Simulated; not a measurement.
# Relaxation around C on the Ga site in GaN

C on the Ga site in GaN, a crystal with space group P6₃mc: charge state +1, in a supercell of 72 atoms. The atoms were relaxed with r²SCAN.

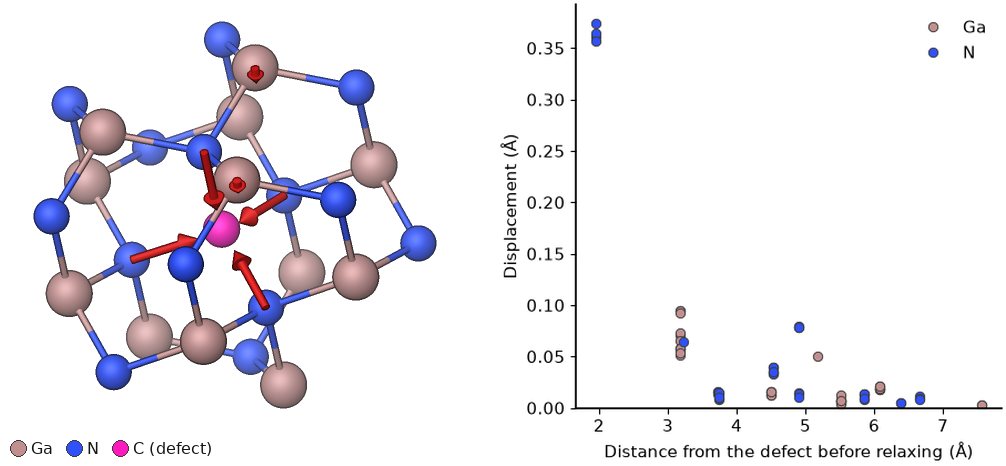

Left: the surroundings of the defect before relaxing, with arrows 4 times as long as the displacements. Right: how far each other atom moves.

The nearest neighbours of the C atom are four N. Their distance from it shrinks from 1.95 to 1.58 Å on average. The largest displacement of another atom is 0.37 Å; beyond 4.8 Å, half the shortest distance between a defect and its periodic image, no atom moves by more than 0.08 Å.

Measured cost: 4.5 min on 8 threads of Arm Neoverse N1, shared host (relaxation of atoms, r2SCAN, Ga35CN36, 72 atoms, charge +1, k-mesh 1×1×1, cutoff 500 eV).
